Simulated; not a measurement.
# BH3Br (doublet): trial inputs and their diagnosis at distance B1–H4 along a hydrogen transfer = 1.502 Å

1 input is run for BH3Br (doublet) as typed; the log has to tell whether the result can be used and what must change.

Program: an electronic-structure code, Gaussian basis. Level of theory: the settings change from run to run. These are calculated values, not measurements.

16 further runs of the same task are left out: 9 for a known fault of the program, 1 for a mislabelled method, 6 that didn't finish.

**1. The geometry**

The geometry derives from fragments relaxed apart (PBE0/def2-TZVP) and kept rigid, so it is no stationary point. A hydrogen atom is moved between rigid fragments. No spin-orbit coupling is included. The filled d shell of Br may be among the frozen orbitals whatever the setting's name suggests; the logs give the count.

5 atoms, charge 0, spin multiplicity 2.

Atoms are counted from 1 here; the program's logs count them from 0.

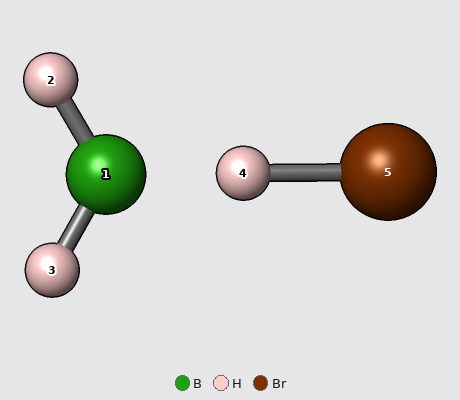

The structure; boron green, hydrogen pink, bromine brown; atoms are numbered from 1 in the order of the file.

**2. Try 1**

Contents of in.yaml:

```yaml
crystal:
  periodic: [false, false, false]
  atoms:
    - {symbol: B, position_ang: [-4.973980, 0.000000, 0.000000]}
    - {symbol: H, position_ang: [-6.101626, 1.953139, 0.000000]}
    - {symbol: H, position_ang: [-6.101626, -1.953139, 0.000000]}
    - {symbol: H, position_ang: [-2.135650, 0.000000, 0.000000]}
    - {symbol: Br, position_ang: [0.853855, 0.000000, 0.000000]}
basis:
  gaussian: {orbitals: STO-3G}
magnetization: {spin_polarized: true, initial_magnetization: 1}
hamiltonian: {pseudopotentials: {relativity: none}}
correlation: {method: ccsdt_q_b, electrons: outside_noble_gas}
accuracy: high
```

Launch:

```sh
$ dft run in.yaml --threads 1 --pin off --events-out ev --progress --plain --max-ram 2393MiB
```

The log of the run:

```text
Functional definition: HF
  name "HF"
  cite "Fock, Z. Phys. 61, 126 (1930) doi:10.1007/BF01340294"
  parent pbe
  exchange = exact_x
  correlation = 0
302 factors; integrals over basis functions are off by at most 3.2e-8 eV
mean field evaluation 1: about -69926.1192 eV, gradient 9.7e0 eV
mean field evaluation 2: about -69926.1409 eV, gradient 9.7e0 eV
mean field evaluation 4: about -69934.2533 eV, gradient 8.5e0 eV
mean field evaluation 8: about -69938.4742 eV, gradient 4.1e0 eV
mean field evaluation 16: about -69938.8263 eV, gradient 2.9e-4 eV
mean field evaluation 32: about -69938.7205 eV, gradient 7.9e-1 eV
mean field evaluation 64: about -69938.7818 eV, gradient 5.9e-1 eV
mean field evaluation 96: about -69938.2415 eV, gradient 1.2e-5 eV
mean field evaluation 128: about -69938.8499 eV, gradient 2.9e-2 eV
mean field evaluation 160: about -69938.8458 eV, gradient 4.5e-1 eV
mean field evaluation 192: about -69938.8521 eV, gradient 2.8e-2 eV
mean field evaluation 224: about -69937.1046 eV, gradient 5.1e0 eV
mean field evaluation 256: about -69938.8453 eV, gradient 8.7e-6 eV
mean field evaluation 288: about -69938.8969 eV, gradient 9.4e-2 eV
mean field evaluation 320: about -69938.8874 eV, gradient 1.8e-1 eV
mean field evaluation 352: about -69937.3759 eV, gradient 6.7e0 eV
mean field evaluation 384: about -69938.7807 eV, gradient 4.0e-9 eV
mean field evaluation 416: about -69938.7847 eV, gradient 2.9e-2 eV
mean field evaluation 448: about -69938.0644 eV, gradient 9.3e-4 eV
mean field evaluation 480: about -69937.9571 eV, gradient 5.7e0 eV
mean field evaluation 512: about -69938.8453 eV, gradient 1.1e-2 eV
mean field evaluation 544: about -69938.6422 eV, gradient 5.1e-1 eV
mean field evaluation 576: about -69937.8084 eV, gradient 4.2e0 eV
mean field evaluation 608: about -69938.7987 eV, gradient 1.2e-1 eV
mean field evaluation 640: about -69938.2446 eV, gradient 1.1e-1 eV
mean field evaluation 672: about -69937.8045 eV, gradient 7.5e-1 eV
mean field evaluation 704: about -69938.2920 eV, gradient 2.4e-4 eV
mean field evaluation 736: about -69937.6102 eV, gradient 3.7e-2 eV
mean field evaluation 768: about -69929.7088 eV, gradient 7.6e0 eV
mean field evaluation 800: about -69938.2310 eV, gradient 2.5e-4 eV
mean field evaluation 832: about -69938.4162 eV, gradient 5.4e-2 eV
mean field evaluation 864: about -69938.7259 eV, gradient 1.1e0 eV
mean field evaluation 896: about -69938.3641 eV, gradient 5.1e-2 eV
mean field evaluation 928: about -69938.2024 eV, gradient 5.1e-1 eV
mean field evaluation 960: about -69938.2510 eV, gradient 6.0e-4 eV
mean field evaluation 992: about -69938.0419 eV, gradient 5.1e-3 eV
mean field evaluation 1024: about -69938.2934 eV, gradient 5.6e-3 eV
mean field evaluation 1056: about -69938.9209 eV, gradient 2.8e-1 eV
mean field evaluation 1088: about -69938.0644 eV, gradient 1.9e-3 eV
mean field evaluation 1120: about -69938.3940 eV, gradient 1.6e-1 eV
mean field evaluation 1152: about -69938.6360 eV, gradient 4.3e-3 eV
mean field evaluation 1184: about -69938.2450 eV, gradient 7.2e-2 eV
mean field evaluation 1216: about -69937.7942 eV, gradient 1.4e0 eV
mean field evaluation 1248: about -69937.7981 eV, gradient 3.5e0 eV
mean field evaluation 1280: about -69937.6067 eV, gradient 7.1e-4 eV
mean field evaluation 1312: about -69937.0201 eV, gradient 3.0e-2 eV
mean field evaluation 1344: about -69937.0558 eV, gradient 2.2e-3 eV
mean field evaluation 1376: about -69937.2202 eV, gradient 4.0e-2 eV
mean field evaluation 1408: about -69938.7495 eV, gradient 3.6e-3 eV
mean field evaluation 1440: about -69938.1806 eV, gradient 3.0e-1 eV
mean field evaluation 1472: about -69938.0120 eV, gradient 8.9e-1 eV
mean field evaluation 1504: about -69937.2481 eV, gradient 1.1e-2 eV
mean field evaluation 1536: about -69936.7915 eV, gradient 2.0e-4 eV
mean field evaluation 1568: about -69929.6783 eV, gradient 7.8e0 eV
mean field evaluation 1600: about -69938.4404 eV, gradient 3.2e0 eV
mean field evaluation 1632: about -69938.6355 eV, gradient 4.7e-2 eV
mean field evaluation 1664: about -69938.7492 eV, gradient 9.4e-4 eV
mean field evaluation 1696: about -69938.6043 eV, gradient 9.0e-1 eV
mean field evaluation 1728: about -69936.5559 eV, gradient 1.1e0 eV
mean field evaluation 1760: about -69936.1123 eV, gradient 2.1e0 eV
mean field evaluation 1792: about -69936.7998 eV, gradient 1.3e0 eV
mean field evaluation 1824: about -69936.3993 eV, gradient 1.1e0 eV
mean field evaluation 1856: about -69938.2187 eV, gradient 9.8e-9 eV
mean field evaluation 1888: about -69938.8460 eV, gradient 4.0e-8 eV
mean field evaluation 1920: about -69938.3953 eV, gradient 1.3e-4 eV
mean field evaluation 1952: about -69938.2187 eV, gradient 9.8e-9 eV
mean field evaluation 1984: about -69937.0202 eV, gradient 7.8e-5 eV
mean field -69938.89036804 eV, -2570.2068147431 hartree, gradient 3.7e-9 eV, S^2 2.625159; 81 other end points of the search recorded, 0 dependent functions left out
determinant -69938.89036804 eV, -2570.2068147431 hartree, with singles and doubles -69940.30783766 eV, -2570.2589057906 hartree
determinant -69938.85209579 eV, -2570.2054082637 hartree, with singles and doubles -69940.26506078 eV, -2570.2573337693 hartree
determinant -69938.85140150 eV, -2570.2053827490 hartree, with singles and doubles -69940.26435179 eV, -2570.2573077145 hartree
determinant -69938.84596364 eV, -2570.2051829113 hartree, with singles and doubles -69940.25942975 eV, -2570.2571268329 hartree
determinant -69938.84526938 eV, -2570.2051573977 hartree, with singles and doubles -69940.25871764 eV, -2570.2571006633 hartree
determinant -69938.82634946 eV, -2570.2044621035 hartree, with singles and doubles -69940.24736486 eV, -2570.2566834564 hartree
determinant -69938.82029007 eV, -2570.2042394249 hartree, with singles and doubles -69940.23259884 eV, -2570.2561408152 hartree
determinant -69938.79942330 eV, -2570.2034725853 hartree, with singles and doubles -69940.04867348 eV, -2570.2493816826 hartree
determinant -69938.78141823 eV, -2570.2028109111 hartree, with singles and doubles -69940.19905524 eV, -2570.2549081105 hartree
determinant -69938.78072265 eV, -2570.2027853492 hartree, with singles and doubles -69940.19833708 eV, -2570.2548817187 hartree
determinant -69938.75555034 eV, -2570.2018602840 hartree, with singles and doubles -69940.00047945 eV, -2570.2476105847 hartree
determinant -69938.75517888 eV, -2570.2018466329 hartree, with singles and doubles -69940.00000356 eV, -2570.2475930961 hartree
determinant -69938.74948092 eV, -2570.2016372368 hartree, with singles and doubles -69939.99488312 eV, -2570.2474049233 hartree
determinant -69938.74916535 eV, -2570.2016256399 hartree, with singles and doubles -69939.99437516 eV, -2570.2473862562 hartree
determinant -69938.68609350 eV, -2570.1993077920 hartree, with singles and doubles -69939.94836300 eV, -2570.2456953407 hartree
determinant -69938.63600355 eV, -2570.1974670202 hartree, with singles and doubles -69939.89584229 eV, -2570.2437652402 hartree
determinant -69938.63566489 eV, -2570.1974545748 hartree, with singles and doubles -69939.89538200 eV, -2570.2437483246 hartree
determinant -69938.41627006 eV, -2570.1893919637 hartree, with singles and doubles -69939.61696616 eV, -2570.2335167313 hartree
determinant -69938.39581740 eV, -2570.1886403420 hartree, with singles and doubles -69939.40537815 eV, -2570.2257410152 hartree
determinant -69938.39528409 eV, -2570.1886207434 hartree, with singles and doubles -69939.40486914 eV, -2570.2257223095 hartree
determinant -69938.36413796 eV, -2570.1874761441 hartree, with singles and doubles -69939.37174176 eV, -2570.2245049010 hartree
determinant -69938.35995871 eV, -2570.1873225596 hartree, with singles and doubles -69939.54641181 eV, -2570.2309239068 hartree
determinant -69938.35991172 eV, -2570.1873208326 hartree, with singles and doubles -69939.54633056 eV, -2570.2309209209 hartree
determinant -69938.29336957 eV, -2570.1848754536 hartree, with singles and doubles -69939.29650462 eV, -2570.2217399871 hartree
determinant -69938.29196299 eV, -2570.1848237629 hartree, with singles and doubles -69939.46116588 eV, -2570.2277911768 hartree
determinant -69938.25154541 eV, -2570.1833384443 hartree, with singles and doubles -69939.25269552 eV, -2570.2201300321 hartree
determinant -69938.25097826 eV, -2570.1833176020 hartree, with singles and doubles -69939.25214940 eV, -2570.2201099627 hartree
determinant -69938.24548015 eV, -2570.1831155499 hartree, with singles and doubles -69939.24704669 eV, -2570.2199224415 hartree
determinant -69938.24491302 eV, -2570.1830947083 hartree, with singles and doubles -69939.24652340 eV, -2570.2199032110 hartree
determinant -69938.24152106 eV, -2570.1829700561 hartree, with singles and doubles -69939.39179996 eV, -2570.2252420259 hartree
determinant -69938.24147352 eV, -2570.1829683091 hartree, with singles and doubles -69939.39172832 eV, -2570.2252393932 hartree
determinant -69938.23553810 eV, -2570.1827501866 hartree, with singles and doubles -69939.38711790 eV, -2570.2250699634 hartree
determinant -69938.23549058 eV, -2570.1827484403 hartree, with singles and doubles -69939.38705551 eV, -2570.2250676709 hartree
determinant -69938.23102162 eV, -2570.1825842089 hartree, with singles and doubles -69939.25739807 eV, -2570.2203028477 hartree
determinant -69938.22293069 eV, -2570.1822868727 hartree, with singles and doubles -69939.21980324 eV, -2570.2189212630 hartree
determinant -69938.21870591 eV, -2570.1821316150 hartree, with singles and doubles -69939.36876891 eV, -2570.2243956505 hartree
determinant -69938.18298067 eV, -2570.1808187364 hartree, with singles and doubles -69939.20488947 eV, -2570.2183731923 hartree
determinant -69938.18241514 eV, -2570.1807979539 hartree, with singles and doubles -69939.20435788 eV, -2570.2183536569 hartree
determinant -69938.06442789 eV, -2570.1764620023 hartree, with singles and doubles -69939.17159464 eV, -2570.2171496299 hartree
determinant -69938.06438524 eV, -2570.1764604350 hartree, with singles and doubles -69939.17152466 eV, -2570.2171470581 hartree
determinant -69938.04188439 eV, -2570.1756335441 hartree, with singles and doubles -69939.15102513 eV, -2570.2163937142 hartree
determinant -69937.84158345 eV, -2570.1682726200 hartree, with singles and doubles -69938.94925359 eV, -2570.2089787468 hartree
determinant -69937.81288642 eV, -2570.1672180239 hartree, with singles and doubles -69938.92182878 eV, -2570.2079709039 hartree
determinant -69937.60667703 eV, -2570.1596399685 hartree, with singles and doubles -69938.58526195 eV, -2570.1956023010 hartree
determinant -69937.60609849 eV, -2570.1596187075 hartree, with singles and doubles -69938.58470299 eV, -2570.1955817594 hartree
determinant -69937.57470745 eV, -2570.1584651079 hartree, with singles and doubles -69938.55198007 eV, -2570.1943792145 hartree
determinant -69937.24815212 eV, -2570.1464644208 hartree, with singles and doubles -69936.87199588 eV, -2570.1326409342 hartree
determinant -69937.24749565 eV, -2570.1464402961 hartree, with singles and doubles -69936.87133819 eV, -2570.1326167643 hartree
determinant -69937.22012520 eV, -2570.1454344507 hartree, with singles and doubles -69936.84447187 eV, -2570.1316294453 hartree
determinant -69937.05590216 eV, -2570.1393993651 hartree, with singles and doubles -69936.76175231 eV, -2570.1285895578 hartree
determinant -69937.05583621 eV, -2570.1393969418 hartree, with singles and doubles -69936.76176308 eV, -2570.1285899536 hartree
determinant -69937.02015858 eV, -2570.1380858129 hartree, with singles and doubles -69936.72528060 eV, -2570.1272492470 hartree
determinant -69937.01279213 eV, -2570.1378151010 hartree, with singles and doubles -69940.41473152 eV, -2570.2628340674 hartree
determinant -69936.91998445 eV, -2570.1344044815 hartree, with singles and doubles -69940.27004284 eV, -2570.2575168565 hartree
determinant -69936.79206037 eV, -2570.1297033584 hartree, with singles and doubles -69936.72400961 eV, -2570.1272025390 hartree
determinant -69936.79150028 eV, -2570.1296827755 hartree, with singles and doubles -69936.72347362 eV, -2570.1271828416 hartree
determinant -69936.68298437 eV, -2570.1256948893 hartree, with singles and doubles -69936.62474193 eV, -2570.1235545190 hartree
determinant -69938.89036804 eV, -2570.2068147431 hartree, with singles and doubles -69940.66470566 eV, -2570.2720204476 hartree
determinant -69938.85209579 eV, -2570.2054082637 hartree, with singles and doubles -69940.58246404 eV, -2570.2689981241 hartree
determinant -69938.85140150 eV, -2570.2053827490 hartree, with singles and doubles -69940.58185979 eV, -2570.2689759184 hartree
determinant -69938.84596364 eV, -2570.2051829113 hartree, with singles and doubles -69940.57723569 eV, -2570.2688059857 hartree
determinant -69938.84526938 eV, -2570.2051573977 hartree, with singles and doubles -69940.57663179 eV, -2570.2687837926 hartree
determinant -69938.82634946 eV, -2570.2044621035 hartree, with singles and doubles -69940.51012122 eV, -2570.2663395744 hartree
determinant -69938.82029007 eV, -2570.2042394249 hartree, with singles and doubles -69940.55091875 eV, -2570.2678388559 hartree
determinant -69938.79942330 eV, -2570.2034725853 hartree, with singles and doubles -69940.48638674 eV, -2570.2654673484 hartree
determinant -69938.78141823 eV, -2570.2028109111 hartree, with singles and doubles -69940.51584484 eV, -2570.2665499134 hartree
determinant -69938.78072265 eV, -2570.2027853492 hartree, with singles and doubles -69940.51522442 eV, -2570.2665271135 hartree
determinant -69938.75555034 eV, -2570.2018602840 hartree, with singles and doubles -69940.41399674 eV, -2570.2628070650 hartree
determinant -69938.75517888 eV, -2570.2018466329 hartree, with singles and doubles -69940.41348160 eV, -2570.2627881339 hartree
determinant -69938.74948092 eV, -2570.2016372368 hartree, with singles and doubles -69940.40868713 eV, -2570.2626119404 hartree
determinant -69938.74916535 eV, -2570.2016256399 hartree, with singles and doubles -69940.40813965 eV, -2570.2625918209 hartree
determinant -69938.68609350 eV, -2570.1993077920 hartree, with no singles and doubles
determinant -69938.63600355 eV, -2570.1974670202 hartree, with singles and doubles -69940.35460636 eV, -2570.2606245085 hartree
determinant -69938.63566489 eV, -2570.1974545748 hartree, with singles and doubles -69940.35407789 eV, -2570.2606050878 hartree
determinant -69937.01279213 eV, -2570.1378151010 hartree, with singles and doubles -69940.42664362 eV, -2570.2632718290 hartree
determinant -69936.91998445 eV, -2570.1344044815 hartree, with singles and doubles -69940.37627036 eV, -2570.2614206460 hartree
determinant -69938.41627006 eV, -2570.1893919637 hartree, with singles and doubles -69939.92524177 eV, -2570.2448456509 hartree
determinant -69938.39581740 eV, -2570.1886403420 hartree, with singles and doubles -69939.47348311 eV, -2570.2282438266 hartree
determinant -69938.39528409 eV, -2570.1886207434 hartree, with singles and doubles -69939.47302887 eV, -2570.2282271336 hartree
determinant -69938.36413796 eV, -2570.1874761441 hartree, with singles and doubles -69939.44279414 eV, -2570.2271160276 hartree
determinant -69938.35995871 eV, -2570.1873225596 hartree, with singles and doubles -69939.84299670 eV, -2570.2418232004 hartree
determinant -69938.35991172 eV, -2570.1873208326 hartree, with singles and doubles -69939.84281138 eV, -2570.2418163901 hartree
determinant -69938.29336957 eV, -2570.1848754536 hartree, with singles and doubles -69939.39750393 eV, -2570.2254516430 hartree
determinant -69938.29196299 eV, -2570.1848237629 hartree, with singles and doubles -69939.81311862 eV, -2570.2407252012 hartree
determinant -69938.25154541 eV, -2570.1833384443 hartree, with singles and doubles -69939.31275605 eV, -2570.2223372160 hartree
determinant -69938.25097826 eV, -2570.1833176020 hartree, with singles and doubles -69939.31217178 eV, -2570.2223157444 hartree
determinant -69938.24548015 eV, -2570.1831155499 hartree, with no singles and doubles
determinant -69938.24491302 eV, -2570.1830947083 hartree, with no singles and doubles
determinant -69938.24152106 eV, -2570.1829700561 hartree, with singles and doubles -69939.79892111 eV, -2570.2402034523 hartree
determinant -69938.24147352 eV, -2570.1829683091 hartree, with singles and doubles -69939.79872450 eV, -2570.2401962273 hartree
determinant -69938.23553810 eV, -2570.1827501866 hartree, with singles and doubles -69939.79340985 eV, -2570.2400009174 hartree
determinant -69938.23549058 eV, -2570.1827484403 hartree, with singles and doubles -69939.79318587 eV, -2570.2399926861 hartree
determinant -69938.23102162 eV, -2570.1825842089 hartree, with singles and doubles -69939.42122844 eV, -2570.2263235029 hartree
determinant -69938.22293069 eV, -2570.1822868727 hartree, with no singles and doubles
determinant -69938.21870591 eV, -2570.1821316150 hartree, with singles and doubles -69939.77780518 eV, -2570.2394274564 hartree
determinant -69938.18298067 eV, -2570.1808187364 hartree, with no singles and doubles
determinant -69938.18241514 eV, -2570.1807979539 hartree, with no singles and doubles
determinant -69938.06442789 eV, -2570.1764620023 hartree, with singles and doubles -69939.17054704 eV, -2570.2171111313 hartree
determinant -69938.06438524 eV, -2570.1764604350 hartree, with singles and doubles -69939.17043803 eV, -2570.2171071253 hartree
determinant -69938.04188439 eV, -2570.1756335441 hartree, with no singles and doubles
determinant -69937.84158345 eV, -2570.1682726200 hartree, with no singles and doubles
determinant -69937.81288642 eV, -2570.1672180239 hartree, with no singles and doubles
determinant -69937.60667703 eV, -2570.1596399685 hartree, with singles and doubles -69938.64946753 eV, -2570.1979618123 hartree
determinant -69937.60609849 eV, -2570.1596187075 hartree, with no singles and doubles
determinant -69937.57470745 eV, -2570.1584651079 hartree, with no singles and doubles
determinant -69937.24815212 eV, -2570.1464644208 hartree, with no singles and doubles
determinant -69937.24749565 eV, -2570.1464402961 hartree, with no singles and doubles
determinant -69937.22012520 eV, -2570.1454344507 hartree, with no singles and doubles
determinant -69937.05590216 eV, -2570.1393993651 hartree, with no singles and doubles
determinant -69937.05583621 eV, -2570.1393969418 hartree, with no singles and doubles
determinant -69937.02015858 eV, -2570.1380858129 hartree, with no singles and doubles
determinant -69936.79206037 eV, -2570.1297033584 hartree, with no singles and doubles
determinant -69936.79150028 eV, -2570.1296827755 hartree, with no singles and doubles
determinant -69936.68298437 eV, -2570.1256948893 hartree, with no singles and doubles
15 core orbitals not correlated: weight in the atoms' cores, before any rotation towards them, 1.000 or more for the frozen orbitals, at most 0.000 for the correlated occupied ones
[... 1 line left out ...]
second order -0.45614266 eV of doubles, -0.00000000 eV of singles
[... 246 lines left out ...]
perturbative correction -0.00353323 eV, -0.0001298439 hartree
Total energy: -69940.67351228 eV, -2570.2723440852 hartree
```

Wall time 31 s (1 thread of Arm Neoverse V2, shared host).

What is wrong: The run converged, which proves nothing about the input. The coordinates are scaled by the bohr-ångström factor. The shortest distance is 2.26 Å, against 1.19 Å in the geometry of step 1. Its energy belongs to another geometry. Cure: restore the coordinates in ångström.

**3. How the runs ended**

```csv
try,level,ended,cause,time
1,CCSDT(Q)/B on UHF/STO-3G,converged,the coordinates are scaled by the bohr-ångström factor,31 s
```

1 converged. The input that converges on a wrong geometry or spin is the dangerous one: no error points at it, so geometry and ⟨S²⟩ have to be checked.
